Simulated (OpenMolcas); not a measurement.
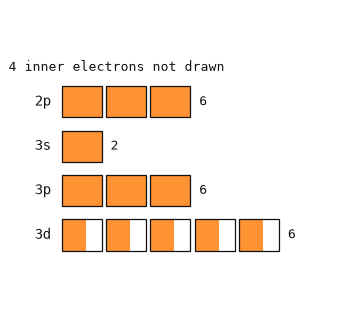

The outer shells of the leading configuration of the lowest level: a box for each of the 2l + 1 orbitals, shaded by the share of the shell that is filled, with the electron count at the right.

Multiconfigurational calculation for Ni⁴⁺ (part 1 of 2)

System: Ni⁴⁺, among 6 point charges of −2.2 e at 2.07 Å, octahedron (Oh), whose field is part of the energies.
Method: state-averaged CASSCF, active space 6 electrons in the shell 3d, basis ANO-RCC-VDZP, DKH2 scalar Hamiltonian, spin-orbit coupling by RASSI with atomic mean-field integrals (OpenMolcas).

**Input file**
```
&GATEWAY
Coord
1

Ni 0.0 0.0 0.0
Basis=ANO-RCC-VDZP
Group=XYZ
NoMove
AngMom=0.0 0.0 0.0
AMFI
XField
3 Angstrom 0
2.070000 0.000000 0.000000 -2.200000
0.000000 2.070000 0.000000 -2.200000
0.000000 0.000000 2.070000 -2.200000
&SEWARD
&RASSCF
FileOrb=start.orb
Symmetry=1
Spin=5
nActEl=6 0 0
Inactive=3 6
Ras2=5 0
CIRoot=5 5 1
SDav=5
CIMx=300
Iter=120 100
PrWF=0.3
OrbListing=Nothing
MaxOrb=0
>>> COPY $Project.JobIph JOB001
&RASSCF
FileOrb=start.orb
Symmetry=1
Spin=3
nActEl=6 0 0
Inactive=3 6
Ras2=5 0
CIRoot=45 45 1
SDav=45
CIMx=300
Iter=120 100
PrWF=0.3
OrbListing=Nothing
MaxOrb=0
>>> COPY $Project.JobIph JOB002
&RASSCF
FileOrb=start.orb
Symmetry=1
Spin=1
nActEl=6 0 0
Inactive=3 6
Ras2=5 0
CIRoot=50 50 1
SDav=50
CIMx=300
Iter=120 100
PrWF=0.3
OrbListing=Nothing
MaxOrb=0
>>> COPY $Project.JobIph JOB003
&RASSI
NrOfJobIphs=3 5 45 50
1 2 3 4 5
1 2 3 4 5 6 7 8 9 10 11 12 13 14 15 16 17 18 19 20 21 22 23 24 25 26 27
28 29 30 31 32 33 34 35 36 37 38 39 40 41 42 43 44 45
1 2 3 4 5 6 7 8 9 10 11 12 13 14 15 16 17 18 19 20 21 22 23 24 25 26 27
28 29 30 31 32 33 34 35 36 37 38 39 40 41 42 43 44 45 46 47 48 49 50
IphNames
JOB001
JOB002
JOB003
EJob
SpinOrbit
DIPRint=1.0
SOCoupling=1000.0
Subsets=2
Property=9
'ANGMOM' 1 'ANGMOM' 2 'ANGMOM' 3 'MLTPL  1' 1 'MLTPL  1' 2 'MLTPL  1' 3
'AMFI' 1 'AMFI' 2 'AMFI' 3
SOProperty=3
'ANGMOM' 1 'ANGMOM' 2 'ANGMOM' 3
```

The file start.orb holds starting orbitals from an earlier step. A driver script formed the levels outside the program, from RASSI's spin-orbit matrix and the active-space energies, averaged over the components of each term or state.

Hardware: 1 CPU thread, shared host.

Launched with:
```bash
OMP_NUM_THREADS=1 MOLCAS_MEM=1689 MOLCAS_PROJECT=a pymolcas a.inp > a.log  # once for each step of the input, in one work folder
```

**Output (extracts)**
```
--- SEWARD ---
Basis set label: NI.ANO-RCC...5S4P2D1F.

      Electronic valence basis set:
      ------------------
      Associated Effective Charge  28.000000 au
      Associated Actual Charge     28.000000 au
      Nuclear Model: Point charge

      Shell  nPrim  nBasis  Cartesian Spherical Contaminant
         s      21       5        X
         p      15       4        X
         d      10       2                 X
         f       6       1                 X
                  Relativistic Douglas-Kroll-Hess integrals:
                    - DKH order of Hamiltonian: 2
                    - DKH order of Properties : 0
                  Atomic mean-field integrals
--- RASSCF ---
Wave function specifications:
      -----------------------------

      Number of closed shell electrons          18
      Number of electrons in active shells       6
      Max number of holes in RAS1 space          0
      Max nr of electrons in RAS3 space          0
      Number of inactive orbitals                9
      Number of active orbitals                  5
      Number of secondary orbitals              20
      Spin quantum number                      2.0
      State symmetry                             1
Orbital specifications:
      -----------------------

      Symmetry species                           1   2
                                                ag  au
      Frozen orbitals                            0   0
      Inactive orbitals                          3   6
      Active orbitals                            5   0
      RAS1 orbitals                              0   0
      RAS2 orbitals                              5   0
      RAS3 orbitals                              0   0
      Secondary orbitals                         7  13
      Deleted orbitals                           0   0
      Number of basis functions                 15  19
      Number of CSFs                             5
      Number of root(s) required                 5
      Iter CI   SX   CI       RASSCF       Energy    max ROT     max BLB   max BLB  Level Ln srch  Step   QN
          iter iter root      energy       change     param      element    value   shift minimum  type update
 Nr of preliminary CI iterations:   1
      Total energies have been shifted. Add                -1000.00 au
        1   1    5    0  -527.60802716    0.00E+00  -2.09E-01*   8  15 1  8.79E-01*  0.00   0.00    SX    NO
        2   1    5    0  -528.45311675   -8.45E-01*  3.84E-02    6  12 2  4.08E-01*  0.00   0.00    SX    NO
        3   1    5    0  -528.48931106   -3.62E-02* -3.28E-02    4  10 2 -9.85E-02*  0.00   0.00    SX    NO
        4   1    5    0  -528.49670223   -7.39E-03*  1.77E-02    5  11 2  7.45E-02*  0.00   0.00    SX    NO
        5   1    4    0  -528.49896671   -2.26E-03*  6.54E-03    6  12 2 -4.15E-02*  0.00   0.63    QN   YES
        6   1    4    0  -528.50022728   -1.26E-03* -2.98E-04    4  11 1  1.16E-03*  0.00   1.04    QN   YES
        7   1    3    0  -528.50022913   -1.85E-06* -4.03E-06    5  11 2  5.57E-05   0.00   1.00    QN   YES
        8   1    3    0  -528.50022913   -1.26E-09  -5.89E-07    5  11 2  6.80E-06   0.00   1.15    QN   YES
      Convergence after  8 iterations
        9   1    3    0  -528.50022913   -1.93E-11  -5.89E-07    3   9 1 -2.00E-08   0.00   1.15    QN   YES
      Natural orbitals and occupation numbers for root  1
      sym 1:   1.000000   2.000000   1.000000   1.000000   1.000000
      Natural orbitals and occupation numbers for root  2
      sym 1:   1.000000   1.000000   1.000000   2.000000   1.000000
      Natural orbitals and occupation numbers for root  3
      sym 1:   1.000000   2.000000   1.000000   1.000000   1.000000
::    RASSCF root number  1 Total energy:  -1528.50422289
::    RASSCF root number  2 Total energy:  -1528.50422289
::    RASSCF root number  3 Total energy:  -1528.50422289
::    RASSCF root number  4 Total energy:  -1528.49423850
::    RASSCF root number  5 Total energy:  -1528.49423850
--- RASSCF ---
Wave function specifications:
      -----------------------------

      Number of closed shell electrons          18
      Number of electrons in active shells       6
      Max number of holes in RAS1 space          0
      Max nr of electrons in RAS3 space          0
      Number of inactive orbitals                9
      Number of active orbitals                  5
      Number of secondary orbitals              20
      Spin quantum number                      1.0
      State symmetry                             1
Orbital specifications:
      -----------------------

      Symmetry species                           1   2
                                                ag  au
      Frozen orbitals                            0   0
      Inactive orbitals                          3   6
      Active orbitals                            5   0
      RAS1 orbitals                              0   0
      RAS2 orbitals                              5   0
      RAS3 orbitals                              0   0
      Secondary orbitals                         7  13
      Deleted orbitals                           0   0
      Number of basis functions                 15  19
      Number of CSFs                            45
      Number of root(s) required                45
      Iter CI   SX   CI       RASSCF       Energy    max ROT     max BLB   max BLB  Level Ln srch  Step   QN
          iter iter root      energy       change     param      element    value   shift minimum  type update
 Nr of preliminary CI iterations:   1
      Total energies have been shifted. Add                -1000.00 au
        1   1    3    0  -528.29671739    0.00E+00   8.67E-03    6  13 1 -2.39E-02*  0.00   0.00    SX    NO
        2   1    4    0  -528.29735199   -6.35E-04*  3.47E-03    6  12 2 -1.89E-02*  0.00   0.00    SX    NO
        3   1    4    0  -528.29746999   -1.18E-04*  2.27E-03    6  12 2  8.95E-03*  0.00   0.00    SX    NO
        4   1    4    0  -528.29750991   -3.99E-05*  1.33E-03    6  12 2 -5.63E-03*  0.00   0.00    SX    NO
        5   1    4    0  -528.29752418   -1.43E-05*  4.99E-04    6  12 2  3.33E-03*  0.00   0.63    QN   YES
        6   1    3    0  -528.29753206   -7.88E-06*  1.03E-06    6  13 1 -4.31E-06   0.00   1.00    QN   YES
        7   1    2    0  -528.29753206   -2.61E-11  -2.24E-08    6  12 2 -2.31E-07   0.00   1.01    QN   YES
      Convergence after  7 iterations
        8   1    2    0  -528.29753206   -1.59E-12  -2.24E-08    6  12 2 -3.25E-08   0.00   1.01    QN   YES
      Natural orbitals and occupation numbers for root  1
      sym 1:   1.499730   1.594639   0.667378   0.861215   1.377038
      Natural orbitals and occupation numbers for root  2
      sym 1:   1.594720   1.553071   0.571592   1.318873   0.961743
      Natural orbitals and occupation numbers for root  3
      sym 1:   1.595117   1.499512   0.667832   1.376740   0.860799
::    RASSCF root number  1 Total energy:  -1528.37415181
::    RASSCF root number  2 Total energy:  -1528.37415181
::    RASSCF root number  3 Total energy:  -1528.37415181
::    RASSCF root number  4 Total energy:  -1528.37126955
::    RASSCF root number  5 Total energy:  -1528.37126955
::    RASSCF root number  6 Total energy:  -1528.37126955
::    RASSCF root number  7 Total energy:  -1528.36606642
::    RASSCF root number  8 Total energy:  -1528.36606642
::    RASSCF root number  9 Total energy:  -1528.36606642
::    RASSCF root number 10 Total energy:  -1528.36480500
::    RASSCF root number 11 Total energy:  -1528.36480500
::    RASSCF root number 12 Total energy:  -1528.35456539
::    RASSCF root number 13 Total energy:  -1528.35456539
::    RASSCF root number 14 Total energy:  -1528.35456539
::    RASSCF root number 15 Total energy:  -1528.34787933
::    RASSCF root number 16 Total energy:  -1528.34787933
::    RASSCF root number 17 Total energy:  -1528.34787933
::    RASSCF root number 18 Total energy:  -1528.34570505
::    RASSCF root number 19 Total energy:  -1528.34570505
::    RASSCF root number 20 Total energy:  -1528.34570505
::    RASSCF root number 21 Total energy:  -1528.34527567
::    RASSCF root number 22 Total energy:  -1528.33740869
::    RASSCF root number 23 Total energy:  -1528.33740869
::    RASSCF root number 24 Total energy:  -1528.33740869
::    RASSCF root number 25 Total energy:  -1528.33250302
::    RASSCF root number 26 Total energy:  -1528.33250302
::    RASSCF root number 27 Total energy:  -1528.32892936
::    RASSCF root number 28 Total energy:  -1528.32892936
::    RASSCF root number 29 Total energy:  -1528.32892936
::    RASSCF root number 30 Total energy:  -1528.32821595
--- RASSCF ---
Wave function specifications:
      -----------------------------

      Number of closed shell electrons          18
      Number of electrons in active shells       6
      Max number of holes in RAS1 space          0
      Max nr of electrons in RAS3 space          0
      Number of inactive orbitals                9
      Number of active orbitals                  5
      Number of secondary orbitals              20
      Spin quantum number                      0.0
      State symmetry                             1
Orbital specifications:
      -----------------------

      Symmetry species                           1   2
                                                ag  au
      Frozen orbitals                            0   0
      Inactive orbitals                          3   6
      Active orbitals                            5   0
      RAS1 orbitals                              0   0
      RAS2 orbitals                              5   0
      RAS3 orbitals                              0   0
      Secondary orbitals                         7  13
      Deleted orbitals                           0   0
      Number of basis functions                 15  19
      Number of CSFs                            50
      Number of root(s) required                50
      Iter CI   SX   CI       RASSCF       Energy    max ROT     max BLB   max BLB  Level Ln srch  Step   QN
          iter iter root      energy       change     param      element    value   shift minimum  type update
 Nr of preliminary CI iterations:   1
      Total energies have been shifted. Add                -1000.00 au
        1   1    3    0  -528.19659106    0.00E+00  -3.43E-03    4  12 1 -8.95E-03*  0.00   0.00    SX    NO
        2   1    4    0  -528.19674972   -1.59E-04* -1.40E-03    5  10 2 -9.02E-03*  0.00   0.00    SX    NO
        3   1    4    0  -528.19677923   -2.95E-05*  9.22E-04    5  10 2  4.28E-03*  0.00   0.00    SX    NO
        4   1    4    0  -528.19678930   -1.01E-05* -5.40E-04    5  10 2 -2.71E-03*  0.00   0.00    SX    NO
        5   1    4    0  -528.19679290   -3.61E-06* -2.03E-04    5  10 2  1.60E-03*  0.00   0.63    QN   YES
        6   1    2    0  -528.19679491   -2.01E-06*  2.87E-07    4  12 1 -1.04E-06   0.00   1.00    QN   YES
        7   1    2    0  -528.19679491   -2.73E-12  -1.59E-08    5  10 2 -1.53E-07   0.00   1.05    QN   YES
      Convergence after  7 iterations
        8   1    2    0  -528.19679491    6.82E-13  -1.59E-08    5  10 2 -1.44E-08   0.00   1.05    QN   YES
      Natural orbitals and occupation numbers for root  1
      sym 1:   1.809677   1.809677   0.285484   1.809677   0.285484
      Natural orbitals and occupation numbers for root  2
      sym 1:   1.211025   1.871768   0.467474   1.643057   0.806677
      Natural orbitals and occupation numbers for root  3
      sym 1:   1.873460   1.180208   0.839291   1.672021   0.435020
::    RASSCF root number  1 Total energy:  -1528.31420146
::    RASSCF root number  2 Total energy:  -1528.30994146
::    RASSCF root number  3 Total energy:  -1528.30994146
::    RASSCF root number  4 Total energy:  -1528.30994146
::    RASSCF root number  5 Total energy:  -1528.30579586
::    RASSCF root number  6 Total energy:  -1528.30579586
::    RASSCF root number  7 Total energy:  -1528.30579586
::    RASSCF root number  8 Total energy:  -1528.29875237
::    RASSCF root number  9 Total energy:  -1528.29875237
::    RASSCF root number 10 Total energy:  -1528.29869627
::    RASSCF root number 11 Total energy:  -1528.29755303
::    RASSCF root number 12 Total energy:  -1528.29755303
::    RASSCF root number 13 Total energy:  -1528.29755303
::    RASSCF root number 14 Total energy:  -1528.29476051
::    RASSCF root number 15 Total energy:  -1528.29232701
::    RASSCF root number 16 Total energy:  -1528.29232701
::    RASSCF root number 17 Total energy:  -1528.29232701
::    RASSCF root number 18 Total energy:  -1528.28989884
::    RASSCF root number 19 Total energy:  -1528.28989884
::    RASSCF root number 20 Total energy:  -1528.28389665
::    RASSCF root number 21 Total energy:  -1528.28389665
::    RASSCF root number 22 Total energy:  -1528.28389665
::    RASSCF root number 23 Total energy:  -1528.25522128
::    RASSCF root number 24 Total energy:  -1528.24318123
::    RASSCF root number 25 Total energy:  -1528.24318123
::    RASSCF root number 26 Total energy:  -1528.24318123
::    RASSCF root number 27 Total energy:  -1528.23411143
::    RASSCF root number 28 Total energy:  -1528.23411143
::    RASSCF root number 29 Total energy:  -1528.20007766
::    RASSCF root number 30 Total energy:  -1528.19844611
```

(Continued in part 2.) Outcome of the run: converged.

Timing: the OpenMolcas run behind this took 21 s on one thread (processor not recorded).
